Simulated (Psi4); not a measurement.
**NO (SMILES [N]=O), step by step**

We compute a geometry optimisation (doublet NO, U-r2SCAN-D4/6-311G**), then a single-point energy (singlet NO+, r2SCAN-D4/6-311G**), then a geometry optimisation (singlet NO+, r2SCAN-D4/6-311G**), then the energy (doublet NO, U-r2SCAN-D4/6-311G**) of NO. 

Program for the calculation: Psi4 1.11.

**What was measured.**

From NIST CCCBDB, for the gas: adiabatic ionisation energy 9.26 eV; dipole moment 0.15 D.

The runs below are set against these values where they give the same quantity.

### Step 1. The system as given

The species is NO (2 atoms), meant as a doublet with charge 0. SMILES: `[N]=O`. Geometry: relaxed at GFN2-xTB. The run starts from this shape.

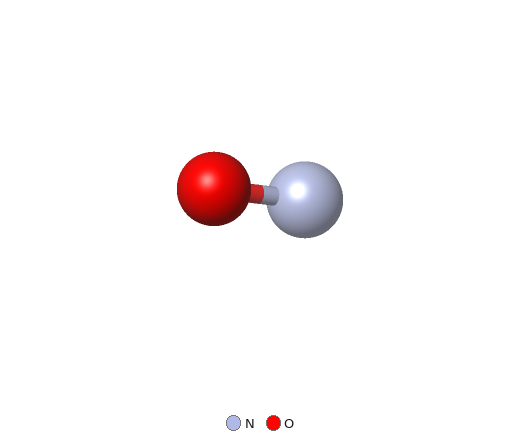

Viewed from a chosen angle; nitrogen light blue, oxygen red.

### Step 2. A structure relaxation at U-r2SCAN-D4/6-311G(d,p) (density fitting) (run 1)

no.in

```
memory 1600 MB

molecule m {
  0 2
  N
  O 1 1.155335
}

set {
  basis 6-311G**
  reference uks
}

energy_value, wavefunction = optimize('r2scan-d4', return_wfn=True)
```

Started as:

```console
$ psi4 no.in no.out -n 1
```

no.out:

```text
[...]
  Running in c2v symmetry.
[...]
  Nuclear repulsion =   25.649637375756821
[...]
  Multiplicity = 2
[...]
  Nalpha       = 8
  Nbeta        = 7
[...]
    Number of basis functions: 36
[...]
   @DF-UKS iter   1:  -129.83890036994674   -3.12750e-01   1.18880e-02 ADIIS/DIIS
[...]
   @DF-UKS iter   8:  -129.86226223898271   -5.11591e-13   4.01327e-09 DIIS
[...]
   @S^2 Observed:                7.528458310E-01
[...]
  @DF-UKS Final Energy:  -129.86226223898271
   => Energetics <=
    Nuclear Repulsion Energy =             25.7442605292727116
    One-Electron Energy =                -227.9717913358643386
    Two-Electron Energy =                  87.6834559320539455
    DFT Exchange-Correlation Energy =     -15.3181151741144088
    Empirical Dispersion Energy =          -0.0000721903306329
    VV10 Nonlocal Energy =                  0.0000000000000000
    Total Energy =                       -129.8622622389827086
[...]
 Multipole Moments:
 ------------------------------------------------------------------------------------
     Multipole            Electronic (a.u.)      Nuclear  (a.u.)        Total (a.u.)
 ------------------------------------------------------------------------------------
 L = 1.  Multiply by 2.5417464519 to convert [e a0] to [Debye]
 Dipole X            :          0.0000000            0.0000000            0.0000000
 Dipole Y            :          0.0000000            0.0000000            0.0000000
 Dipole Z            :          0.0334310            0.0043645            0.0377955
 Magnitude           :                                                    0.0377955
[...]
  -Total Gradient:
     Atom            X                  Y                   Z
    ------   -----------------  -----------------  -----------------
       1        0.000000000000    -0.000000000000     0.000826908775
       2       -0.000000000000     0.000000000000     0.000779030197
[...]
    Final optimized geometry and variables:
    Molecular point group: c2v
    Full point group: C_inf_v
    Geometry (in Angstrom), charge = 0, multiplicity = 2:
    N
    O             1    1.151089
    Psi4 run time: 0:00:06.84
[...]
```

The script printed:

```text
Optimizer: Optimization complete!
```

It took 7.8 s on 1 thread of Intel Xeon 6975P-C (Granite Rapids), shared host; peak memory 0.34 GiB.

Step by step:

| step | energy from the first frame kept (eV) | largest force (eV/Å) |
| --- | --- | --- |
| 0 | 0.0000 | 0.4866 |
| 1 | -0.0009 | 0.1192 |
| 2 | -0.0009 | 0.0425 |

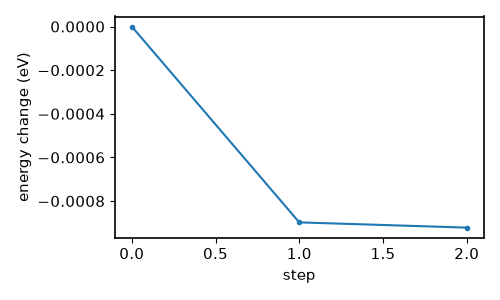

Energy along the run.

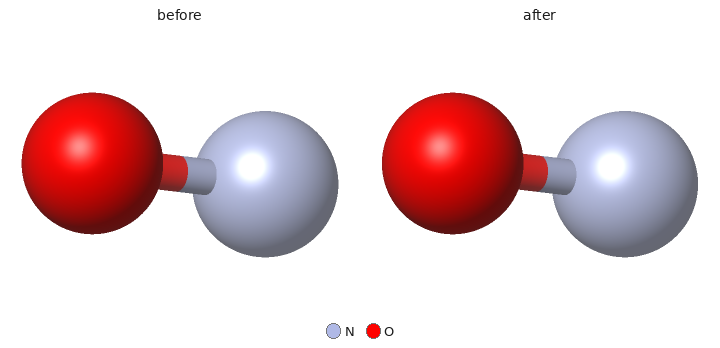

Before and after, at one scale.

After the run. Bond lengths: N1–O2 1.151 Å.

### Step 3. The singlet cation: the energy at r2SCAN-D4/6-311G(d,p) (density fitting) (run 2)

no.py

```python
import psi4

psi4.set_memory('1600 MB')
psi4.set_num_threads(1)
psi4.core.set_output_file('no.out', False)

m = psi4.geometry("""
1 1
N     -0.488308     0.178747    -0.246361
O      0.488548    -0.178834     0.246481
units angstrom
""")

psi4.set_options({
    'basis': '6-311G**',
})

e = psi4.energy('r2scan-d4')
print('E =', round(e, 9))
```

Started as:

```console
$ python no.py
```

no.out:

```text
[...]
  Running in c2v symmetry.
[...]
  Nuclear repulsion =   25.744258792150177
[...]
  Multiplicity = 1
[...]
  Nalpha       = 7
  Nbeta        = 7
[...]
    Number of basis functions: 36
[...]
   @DF-RKS iter   1:  -129.47932804687034    5.52037e-02   7.14419e-03 DIIS/ADIIS
[...]
   @DF-RKS iter   7:  -129.49015661801144   -3.34032e-09   5.17621e-07 DIIS
[...]
    Orbital Energies [Eh]
    ---------------------
    Doubly Occupied:
       1A1   -19.587673     2A1   -14.813808     3A1    -1.667171
       4A1    -1.071087     1B1    -0.910556     1B2    -0.910556
       5A1    -0.869739
[...]
  @DF-RKS Final Energy:  -129.49015661801144
   => Energetics <=
    Nuclear Repulsion Energy =             25.7442587921501769
    One-Electron Energy =                -221.1677337802479713
    Two-Electron Energy =                  80.7687405383110928
    DFT Exchange-Correlation Energy =     -14.8353748900293407
    Empirical Dispersion Energy =          -0.0000472781954235
    VV10 Nonlocal Energy =                  0.0000000000000000
    Total Energy =                       -129.4901566180114401
[...]
 Multipole Moments:
 ------------------------------------------------------------------------------------
     Multipole            Electronic (a.u.)      Nuclear  (a.u.)        Total (a.u.)
 ------------------------------------------------------------------------------------
 L = 1.  Multiply by 2.5417464519 to convert [e a0] to [Debye]
 Dipole X            :          0.0000000            0.0000000            0.0000000
 Dipole Y            :          0.0000000           -0.0000000           -0.0000000
 Dipole Z            :         -0.2480873            0.0043645           -0.2437228
 Magnitude           :                                                    0.2437228
[...]
```

On the terminal:

```text
E = -129.490156618
```

It took 3.3 s on 1 thread of Intel Xeon 6975P-C (Granite Rapids), shared host; peak memory 0.31 GiB.

### Step 4. The singlet cation: a geometry optimisation at r2SCAN-D4/6-311G(d,p) (density fitting) (run 3)

job.in

```
memory 1.6 GB

molecule {
  1 1
  N     -0.488308     0.178747    -0.246361
  O      0.488548    -0.178834     0.246481
  symmetry c1
}


e = optimize("r2scan-d4/6-311G**")
```

Started as:

```console
$ psi4 job.in job.out -n 1
```

job.out:

```text
[...]
  Running in c1 symmetry.
[...]
  Nuclear repulsion =   25.744258792150177
[...]
  Multiplicity = 1
[...]
  Nalpha       = 7
  Nbeta        = 7
[...]
    Number of basis functions: 36
[...]
   @DF-RKS iter   1:  -129.47932804687008    5.52037e-02   4.23773e-03 DIIS/ADIIS
[...]
   @DF-RKS iter   6:  -129.50948161966340   -2.84217e-13   2.63934e-09 DIIS
[...]
    Orbital Energies [Eh]
    ---------------------
    Doubly Occupied:
       1A    -19.587712     2A    -14.794245     3A     -1.744562
       4A     -1.057675     5A     -0.953368     6A     -0.953368
       7A     -0.875014
[...]
  @DF-RKS Final Energy:  -129.50948161966340
   => Energetics <=
    Nuclear Repulsion Energy =             27.8896405002653722
    One-Electron Energy =                -225.1596457560111162
    Two-Electron Energy =                  82.7050097624556315
    DFT Exchange-Correlation Energy =     -14.9444388432237520
    Empirical Dispersion Energy =          -0.0000472831495455
    VV10 Nonlocal Energy =                  0.0000000000000000
    Total Energy =                       -129.5094816196634042
[...]
 Multipole Moments:
 ------------------------------------------------------------------------------------
     Multipole            Electronic (a.u.)      Nuclear  (a.u.)        Total (a.u.)
 ------------------------------------------------------------------------------------
 L = 1.  Multiply by 2.5417464519 to convert [e a0] to [Debye]
 Dipole X            :         -0.0000000           -0.0000000           -0.0000000
 Dipole Y            :         -0.0000000           -0.0000000           -0.0000000
 Dipole Z            :         -0.1671450            0.0040288           -0.1631162
 Magnitude           :                                                    0.1631162
[...]
  -Total Gradient:
     Atom            X                  Y                   Z
    ------   -----------------  -----------------  -----------------
       1        0.000000000000     0.000000000000     0.000920208441
       2       -0.000000000000    -0.000000000000     0.000866864056
[...]
    Final optimized geometry and variables:
    Molecular point group: c1
    Full point group: C_inf_v
    Geometry (in Angstrom), charge = 1, multiplicity = 1:
    N            0.000000000000     0.000000000000    -0.566547116686
    O           -0.000000000000    -0.000000000000     0.495995220396
    Psi4 run time: 0:00:09.04
[...]
```

On the terminal:

```text
Optimizer: Optimization complete!
```

It took 10 s on 1 thread of Intel Xeon 6975P-C (Granite Rapids), shared host; peak memory 0.34 GiB.

The path in brief:

| step | energy from the first frame kept (eV) | largest force (eV/Å) |
| --- | --- | --- |
| 0 | 0.0000 | 10.6500 |
| 1 | -0.5193 | 1.4993 |
| 2 | -0.5247 | 0.6666 |
| 3 | -0.5257 | 0.2887 |
| 4 | -0.5258 | 0.1439 |
| 5 | -0.5259 | 0.0852 |
| 6 | -0.5259 | 0.0473 |

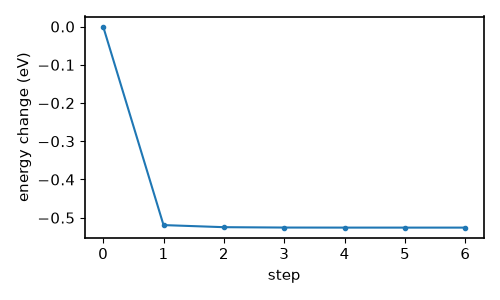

Energy along the run.

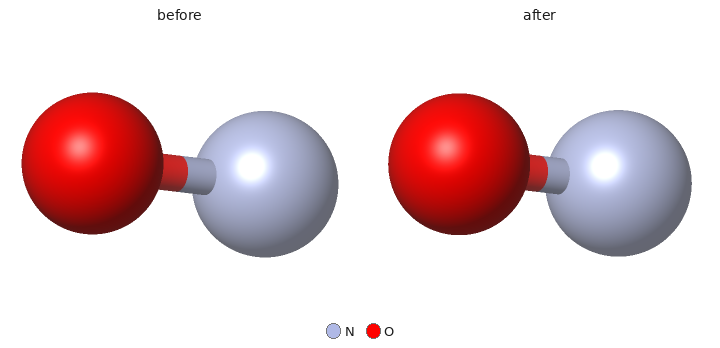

Before and after, at one scale.

After the run. Bond lengths: N1–O2 1.063 Å.

### Step 5. The energy at U-r2SCAN-D4/6-311G(d,p) (density fitting) (run 4)

no.sdf

```

     RDKit          3D

  2  1  0  0  0  0  0  0  0  0999 V2000
   -0.4482    0.1641   -0.2261 N   0  0  0  0  0  1  0  0  0  0  0  0
    0.4535   -0.1660    0.2288 O   0  0  0  0  0  1  0  0  0  0  0  0
  2  1  1  0
M  RAD  2   1   3   2   2
M  END
$$$$
```

no.py

```python
import psi4
from rdkit import Chem

psi4.set_memory('1600 MB')
psi4.set_num_threads(1)
psi4.set_output_file('run.log', False)

rd = Chem.SDMolSupplier('no.sdf', removeHs=False, sanitize=False)[0]
xyz = rd.GetConformer().GetPositions()
atoms = '\n'.join(f'{a.GetSymbol()} {x:.4f} {y:.4f} {z:.4f}' for a, (x, y, z) in zip(rd.GetAtoms(), xyz))
geom = psi4.geometry('0 2\n' + atoms + '\nsymmetry c1')

psi4.set_options({
    'basis': '6-311G**',
    'reference': 'uks',
})

energy_value, wavefunction = psi4.energy("R2SCAN-D4", molecule=geom, return_wfn=True)
print('E =', round(energy_value, 9))
for k, v in sorted(psi4.core.scalar_variables().items()):
    print(f'{k:45s} {v:18.10f}')
```

Started as:

```console
$ python no.py
```

run.log:

```text
[...]
  Running in c1 symmetry.
[...]
  Nuclear repulsion =   27.890051914946998
[...]
  Multiplicity = 2
[...]
  Nalpha       = 8
  Nbeta        = 7
[...]
    Number of basis functions: 36
[...]
   @DF-UKS iter   1:  -129.80770111833991   -8.61126e-02   8.72553e-03 ADIIS/DIIS
[...]
   @DF-UKS iter   8:  -129.84300944495490   -1.02574e-08   7.91254e-07 DIIS
[...]
   @S^2 Observed:                7.523922635E-01
[...]
    Orbital Energies [Eh]
    ---------------------
    Alpha Occupied:
       1A    -19.078916     2A    -14.266166     3A     -1.278032
       4A     -0.634617     5A     -0.530346     6A     -0.515682
       7A     -0.449196     8A     -0.136374
    Alpha Virtual:
       9A     -0.102868    10A      0.346618    11A      0.523101
      12A      0.549595    13A      0.602672    14A      0.654673
      15A      0.776592    16A      0.795934    17A      0.800486
      18A      1.313964    19A      1.792076    20A      1.803307
      21A      1.849899    22A      1.853336    23A      2.620132
      24A      2.760434    25A      2.765786    26A      3.301783
[...]
  @DF-UKS Final Energy:  -129.84300944495490
   => Energetics <=
    Nuclear Repulsion Energy =             27.8900519149469979
    One-Electron Energy =                -232.0053369756809900
    Two-Electron Energy =                  89.6933210082426911
    DFT Exchange-Correlation Energy =     -15.4209731952540547
    Empirical Dispersion Energy =          -0.0000721972095691
    VV10 Nonlocal Energy =                  0.0000000000000000
    Total Energy =                       -129.8430094449549017
[...]
 Multipole Moments:
 ------------------------------------------------------------------------------------
     Multipole            Electronic (a.u.)      Nuclear  (a.u.)        Total (a.u.)
 ------------------------------------------------------------------------------------
 L = 1.  Multiply by 2.5417464519 to convert [e a0] to [Debye]
 Dipole X            :         -0.0000000            0.0000000           -0.0000000
 Dipole Y            :         -0.0000000           -0.0000000           -0.0000000
 Dipole Z            :          0.1232739            0.0040287            0.1273027
 Magnitude           :                                                    0.1273027
[...]
```

On the terminal:

```text
E = -129.843009445
CURRENT ENERGY                                   -129.8430094450
CURRENT REFERENCE ENERGY                         -129.8430094450
DD SOLVATION ENERGY                                 0.0000000000
DFT FUNCTIONAL TOTAL ENERGY                      -129.8429372477
DFT TOTAL ENERGY                                 -129.8430094450
DFT VV10 ENERGY                                     0.0000000000
DFT XC ENERGY                                     -15.4209731953
DISPERSION CORRECTION ENERGY                       -0.0000721972
GRID ELECTRONS ALPHA                                8.0000001853
GRID ELECTRONS BETA                                 7.0000001144
GRID ELECTRONS TOTAL                               15.0000002997
NUCLEAR REPULSION ENERGY                           27.8900519149
ONE-ELECTRON ENERGY                              -232.0053369757
PCM POLARIZATION ENERGY                             0.0000000000
PE ENERGY                                           0.0000000000
R2SCAN-D4(BJ,EEQ)ATM DISPERSION CORRECTION ENERGY      -0.0000721972
SCF ITERATION ENERGY                             -129.8430094450
SCF ITERATIONS                                      8.0000000000
SCF TOTAL ENERGY                                 -129.8430094450
TWO-ELECTRON ENERGY                                89.6933210082
XC GRID RADIAL POINTS                              75.0000000000
XC GRID SPHERICAL POINTS                          302.0000000000
XC GRID TOTAL POINTS                            42194.0000000000
```

Wall time 3.9 s (1 thread of Intel Xeon 6975P-C (Granite Rapids), shared host); peak memory 0.34 GiB.

### Step 6. Outcome

| quantity | value |
| --- | --- |
| run 1, U-r2SCAN-D4/6-311G**: total energy at the end | -129.86226 Eh |
| run 1, U-r2SCAN-D4/6-311G**: dipole moment | 0.10 D |
| run 1, U-r2SCAN-D4/6-311G**: HOMO energy (highest over α and β) | -4.78 eV |
| run 1, U-r2SCAN-D4/6-311G**: LUMO energy (lowest over α and β) | -3.86 eV |
| run 1, U-r2SCAN-D4/6-311G**: bond length | 1.151 Å |
| run 1, U-r2SCAN-D4/6-311G**: dispersion energy | -0.19 kJ/mol |
| run 1, U-r2SCAN-D4/6-311G**: ⟨S²⟩ | 0.753 |
| singlet cation, run 2: total energy | -129.49016 Eh |
| singlet cation, run 2: HOMO energy | -23.67 eV |
| singlet cation, run 2: LUMO energy | -15.45 eV |
| singlet cation, run 2: HOMO–LUMO gap | 8.22 eV |
| singlet cation, run 2: dispersion energy | -0.12 kJ/mol |
| singlet cation, run 3: total energy at the end | -129.50948 Eh |
| singlet cation, run 3: HOMO energy | -23.81 eV |
| singlet cation, run 3: LUMO energy | -14.43 eV |
| singlet cation, run 3: HOMO–LUMO gap | 9.38 eV |
| singlet cation, run 3: bond length | 1.063 Å |
| singlet cation, run 3: dispersion energy | -0.12 kJ/mol |
| run 4, U-r2SCAN-D4/6-311G**: total energy | -129.84301 Eh |
| run 4, U-r2SCAN-D4/6-311G**: dipole moment | 0.32 D |
| run 4, U-r2SCAN-D4/6-311G**: HOMO energy (highest over α and β) | -3.71 eV |
| run 4, U-r2SCAN-D4/6-311G**: LUMO energy (lowest over α and β) | -2.80 eV |
| run 4, U-r2SCAN-D4/6-311G**: ⟨S²⟩ | 0.752 |
| adiabatic ionisation energy (to the singlet cation, no zero-point term) | 9.600 eV |

**Reading.** The adiabatic ionisation energy (to the singlet cation, no zero-point term) is 9.60 eV (926 kJ/mol). The measured adiabatic value is 9.26 eV (NIST CCCBDB), which includes the change in zero-point energy. The optimisation (run 1, U-r2SCAN-D4/6-311G**) took 3 steps and changed the energy by -0.001 eV. At U-r2SCAN-D4/6-311G**: Experiment gives 0.15 D for the dipole moment (NIST CCCBDB), so the computed value is 0.05 D (36 %) too low. The optimisation (singlet cation, run 3) took 7 steps and changed the energy by -0.526 eV.
